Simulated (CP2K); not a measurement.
**Energy of LaP along an even scaling of the cell**

System: LaP (2 atoms in the cell).
Method: Kohn-Sham DFT of a periodic cell, PBEsol, GTH-PBE with UZH-TZVP basis, no spin polarisation (CP2K 2026.2).

The 6 runs differ only in the geometry, by an even scaling of the cell at fixed fractional positions. The structure derives from an entry of the Crystallography Open Database.

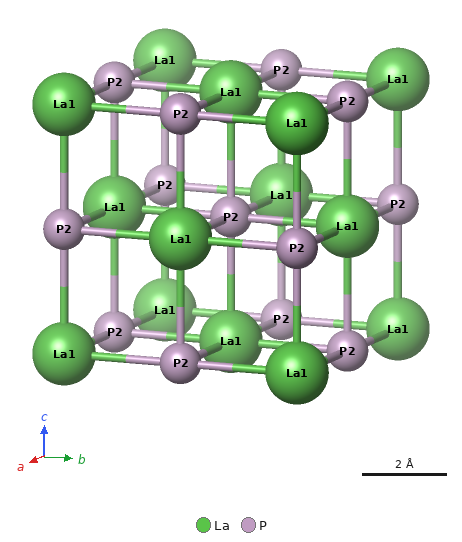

Figure 1. The structure of run 4 (ball-and-stick view of the cell 4 times as large as that of the calculation, set on its symmetry axes, seen slightly off an axis; atoms are numbered from 1 in the order of the input). An atom can appear more than once, as a periodic image.

### Input of run 4
```
&GLOBAL
  PROJECT lap_eos
  RUN_TYPE ENERGY_FORCE
  PRINT_LEVEL LOW
&END GLOBAL
&FORCE_EVAL
  METHOD QS
  STRESS_TENSOR ANALYTICAL
  &DFT
    BASIS_SET_FILE_NAME BASIS_MOLOPT_UCL
    BASIS_SET_FILE_NAME BASIS_MOLOPT_UZH
    POTENTIAL_FILE_NAME GTH_POTENTIALS
    WFN_RESTART_FILE_NAME previous-RESTART.kp
    &MGRID
      CUTOFF 450
      REL_CUTOFF 60
      NGRIDS 5
    &END MGRID
    &QS
      METHOD GPW
      EPS_DEFAULT 1.0E-10
    &END QS
    &KPOINTS
      SCHEME MONKHORST-PACK 8 8 8
      GAMMA_CENTERED T
      SYMMETRY T
      SYMMETRY_BACKEND SPGLIB
    &END KPOINTS
    &SCF
      SCF_GUESS RESTART
      EPS_SCF 1.0E-6
      MAX_SCF 100
      ADDED_MOS 15
      CHOLESKY OFF
      EPS_EIGVAL 1.0E-7
      &DIAGONALIZATION ON
        ALGORITHM STANDARD
      &END DIAGONALIZATION
      &MIXING ON
        METHOD BROYDEN_MIXING
        ALPHA 0.4
        BETA 1.5
        NBUFFER 8
      &END MIXING
      &SMEAR ON
        METHOD FERMI_DIRAC
        ELECTRONIC_TEMPERATURE [K] 300.557
      &END SMEAR
    &END SCF
    &XC
      &XC_FUNCTIONAL
        &GGA_X_PBE_SOL
        &END GGA_X_PBE_SOL
        &GGA_C_PBE_SOL
        &END GGA_C_PBE_SOL
      &END XC_FUNCTIONAL
    &END XC
    &PRINT
      &KPOINTS ON
      &END KPOINTS
      &MULLIKEN ON
      &END MULLIKEN
      &MO ON
        ENERGIES T
        OCCUPATION_NUMBERS T
        &EACH
          QS_SCF 0
        &END EACH
        ADD_LAST NUMERIC
      &END MO
    &END PRINT
  &END DFT
  &SUBSYS
    &CELL
      A 4.2885332077 0.0000000000 0.0000000000
      B 2.1442666039 3.7139787029 0.0000000000
      C 2.1442666039 1.2379929009 3.5015727014
      PERIODIC XYZ
    &END CELL
    &COORD
      SCALED
      La  0.0000000000 0.0000000000 0.0000000000
      P   0.5000000000 0.5000000000 0.5000000000
    &END COORD
    &KIND La
      BASIS_SET TZVP-MOLOPT-SR-GTH-q11
      POTENTIAL GTH-PBE-q11
    &END KIND
    &KIND P
      BASIS_SET TZVP-MOLOPT-PBE-GTH-q5
      POTENTIAL GTH-PBE-q5
      POTENTIAL_FILE_NAME POTENTIAL_UZH
    &END KIND
    &PRINT
      &ATOMIC_COORDINATES ON
      &END ATOMIC_COORDINATES
      &CELL ON
      &END CELL
    &END PRINT
  &END SUBSYS
  &PRINT
    &FORCES ON
    &END FORCES
    &STRESS_TENSOR ON
    &END STRESS_TENSOR
  &END PRINT
&END FORCE_EVAL
```

Command:
```bash
OMP_NUM_THREADS=1 cp2k.psmp -i lap_eos.inp -o lap_eos.out
```

Lattice vectors (Å) and fractional positions of run 4:
```
   4.288533    0.000000    0.000000
   2.144267    3.713979    0.000000
   2.144267    1.237993    3.501573
La  0.000000  0.000000  0.000000
P   0.500000  0.500000  0.500000
```

Run 3 differs from it as follows:
```diff
-      A 4.2885332077 0.0000000000 0.0000000000
-      B 2.1442666039 3.7139787029 0.0000000000
-      C 2.1442666039 1.2379929009 3.5015727014
+      A 4.2317247544 0.0000000000 0.0000000000
+      B 2.1158623772 3.6647811392 0.0000000000
+      C 2.1158623772 1.2215937130 3.4551887935
```

### Results, with one run withheld

| run | volume per atom (Å³) | free energy per atom, from the lowest run given (meV) | pressure (GPa) |
| --- | --- | --- | --- |
| 1 | 25.699 | 11.16 | 4.25 |
| 2 | 26.245 | 0.00 | 2.33 |
| 3 | 26.792 | ? | ? |
| 4 | 27.886 | 1.40 | −2.35 |
| 5 | 28.432 | 11.60 | −3.61 |
| 6 | 28.979 | 25.90 | −4.76 |

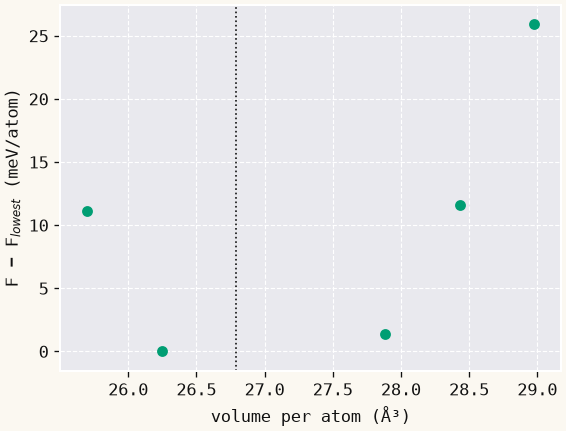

Figure 2. Free energy per atom of the runs given; the dotted line marks run 3.

Estimate the energy of run 3 from the others.

A cubic polynomial in V^(−2/3) (the Birch–Murnaghan form), fitted to the 5 runs given, misses them by under 0.01 meV per atom. With x = V^(−2/3) − 0.11003 Å⁻², it reads F = −3.9077 − 2602.5 x + 1.1897e+06 x² + 1.325e+06 x³ (meV per atom). At run 3 it gives −4.95 meV per atom, and the run itself gives −4.94. The slope of the fit gives a pressure −dF/dV of 0.60 GPa there, and the run prints 0.60 GPa. The fit has its minimum at 26.996 Å³ per atom, where V d²F/dV² gives 77.8 GPa: the bulk modulus at this level, since symmetry fixes the shape and the positions.

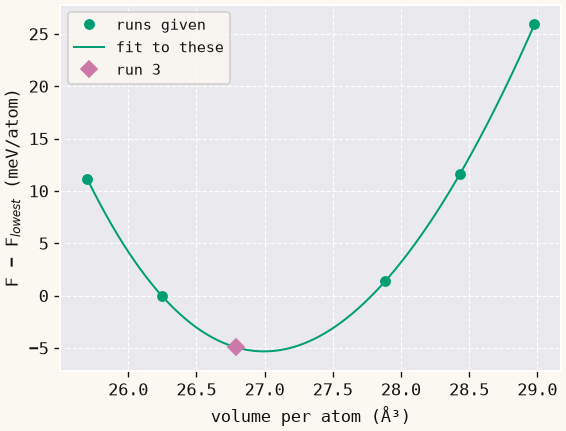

Figure 3. The fit and the withheld run.

### Some lines of the output (run 3)
```
[...]
                        Smear method:                                FERMI_DIRAC
  Step     Update method      Time    Convergence         Total energy    Change
  Fermi energy:                                                 0.27339624312443
  Total energy:                                               -38.31297441490675
  Total energy (extrapolated to T->0):                        -38.31295066104543
 MO| E(Fermi):            0.273396 a.u.          7.439490 eV
 MO| Band gap:            0.167790 a.u.          4.565785 eV
 MO| Band gap:            0.112543 a.u.          3.062452 eV
 MO| Band gap:            0.088627 a.u.          2.411667 eV
 MO| Band gap:            0.146072 a.u.          3.974829 eV
 MO| Band gap:            0.167181 a.u.          4.549216 eV
 MO| Band gap:            0.107839 a.u.          2.934447 eV
 MO| Band gap:            0.142980 a.u.          3.890680 eV
 MO| Band gap:            0.116617 a.u.          3.173301 eV
```

Timing: 6 timed runs behind this (PBEsol single point; inputs of 2 atoms) took 78 s to 1.7 min of wall time each (median 96 s), on one thread of Arm Neoverse V1. The hosts were shared with other jobs.
